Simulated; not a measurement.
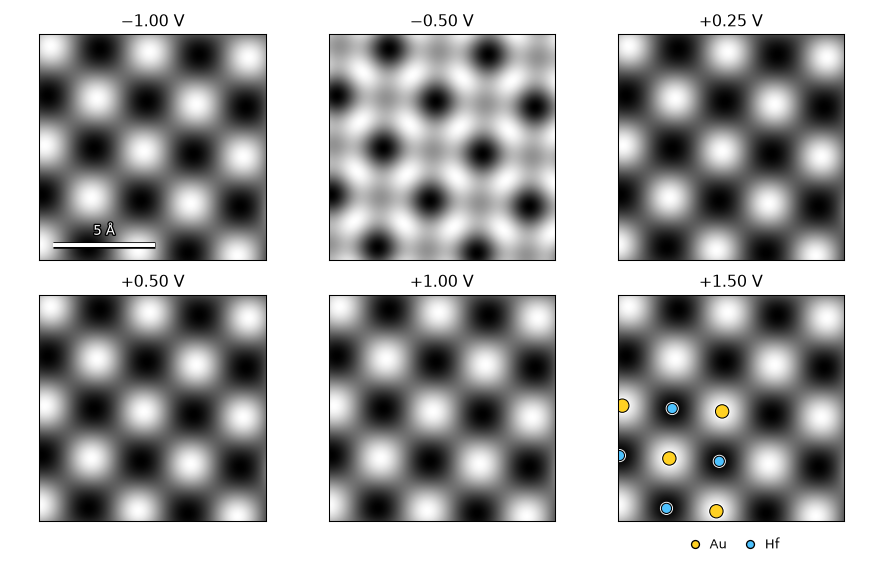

Constant-height images of HfAu(001) (P4/nmm bulk, the cell from a database of computed structures, not from a measurement, 8 atomic planes (those closer than 0.6 Å count as one), 11 Å, Au-terminated) at 6 sample biases, each on its own colour scale; the last has the atoms seen from above drawn over one corner (deeper ones smaller).

Tersoff–Hamann simulation (s-wave tip); biases are sample biases. Bias windows are sharp sums over the levels of the k mesh.

Theory: DFT PBE, scalar-relativistic, plane waves, PAW. Cutoff 420 eV, 14 × 14 k-points, Gaussian smearing 0.1 eV, dipole correction. The slab is a cut without reconstruction beyond its cell, at the source's lattice constants, with its lower half held fixed and the rest relaxed. No spin polarisation. Spin–orbit coupling is left out; with Au and Hf it can shift levels and gaps. The run couldn't confirm all of its levels under its output density. The run warns that the functional's potential is rough in the thin density of the vacuum, where the tip is; weak contrasts and barriers may feel it.

Input file:

```yaml
crystal:
  lattice:
    - [3.48386256, 0.0, 0.0]
    - [0.0, 3.48386256, 0.0]
    - [0.0, 0.0, 31.015830476]
  atoms:
    - { symbol: Au, position: [0.5, 0.0, 0.322416] }
    - { symbol: Hf, position: [0.0, 0.5, 0.3678624802] }
    - { symbol: Hf, position: [0.5, 0.0, 0.4283537731] }
    - { symbol: Au, position: [0.0, 0.5, 0.4738002532] }
    - { symbol: Au, position: [0.5, 0.0, 0.5273458564] }
    - { symbol: Hf, position: [0.0, 0.5, 0.5746722928] }
    - { symbol: Hf, position: [0.5, 0.0, 0.6366017873] }
    - { symbol: Au, position: [0.0, 0.5, 0.6827829785] }
basis:
  ecutwfc: 420
  fft_grid_basis: typed
kpoints:
  mp_grid: { grid: [14, 14, 1] }
hamiltonian:
  xc: pbe
scf:
  occupations: { method: gaussian, width: 0.1 }
output:
  forces: true
  eigenvalues: true
  band_densities:
    - { e_range: [-2.0, -1.0] }
    - { e_range: [-1.0, -0.5] }
    - { e_range: [-0.5, -0.25] }
    - { e_range: [-0.25, 0.0] }
    - { e_range: [0.0, 0.25] }
    - { e_range: [0.25, 0.5] }
    - { e_range: [0.5, 1.0] }
    - { e_range: [1.0, 1.5] }
  band_residual_tolerance: 1.0e-05
  write_potential: true
  elf: true
  write_density: true
  volumetric_format: npy
efield:
  axis: 3
  dipole_correction: true
  ramp_width: 0.04
checkpoint:
  read: start.run
  write: ck
  compress: false
  write_wavefunctions: false
  write_every: 100000
```

Command:

```sh
dft run input.yaml --threads 1 --pin off --max-ram 2211MiB --backend cpu --events-out ev --progress --plain --runs-dir out
```

Run time of this step alone (it restarts from the relaxed density): 3.2 min on 1 thread of Arm Neoverse V2, on a shared host, peak memory 1.2 GiB.

Q: How do the images change with bias?

A:
```
   bias  height (Å)  bright/dark                                brightest over
−1.00 V         3.5          1.6                                  top Au atoms
−0.50 V         3.5          1.2  points 1.7 Å to the side of the top Au atoms
+0.25 V         3.5          1.3                                  top Au atoms
+0.50 V         3.5          1.3                                  top Au atoms
+1.00 V         3.5          1.8                                  top Au atoms
+1.50 V         3.5          1.7                                  top Au atoms
```

The slab has states at the Fermi level, so this model gives a current down to small biases. Its work function (top face) is 4.65 eV.

The weakest contrasts here depend on the k mesh and on the tip.
